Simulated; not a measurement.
# Infrared spectrum of CdSe from first principles

CdSe in the cubic space group F4̄3m; a = 6.008 Å. Zone-centre modes computed with LDA by linear response (a plane-wave cutoff of 420 eV and 10 × 10 × 10 k-points), at the computed lattice constants. Each line is drawn with a width of 8 cm⁻¹, chosen for the plot; the lines are those of transverse modes, and the longitudinal ones of polar modes lie higher.

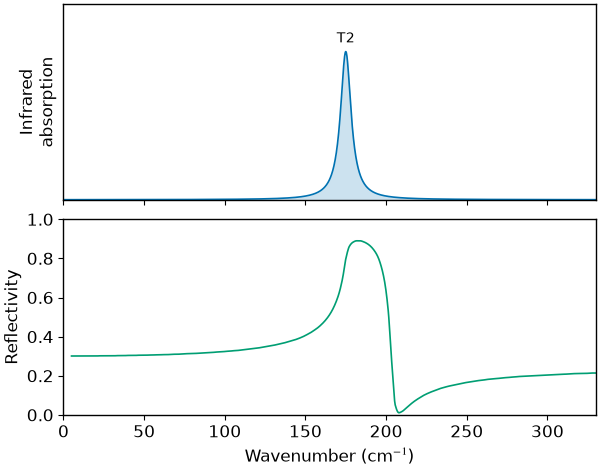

With two atoms in the primitive cell there are 3 optical modes. The two transverse ones lie at 175.0 cm⁻¹; the longitudinal one is lifted by its electric field. The vibrations raise the dielectric constant from 8.64 (electrons alone) to 11.76. By the Lyddane–Sachs–Teller relation the longitudinal partner of the single infrared mode then lies at 204 cm⁻¹. More than 80 % of the light is reflected from about 175 to 195 cm⁻¹: the reststrahlen band. The reflectivity treats each mode as an oscillator whose damping is assumed to be 2 % of its frequency.

Measured cost: 65 s on 2 threads of Arm Neoverse V2, shared host (DFPT phonons, LDA, CdSe, 2 atoms, k-mesh 10×10×10, cutoff 420 eV).
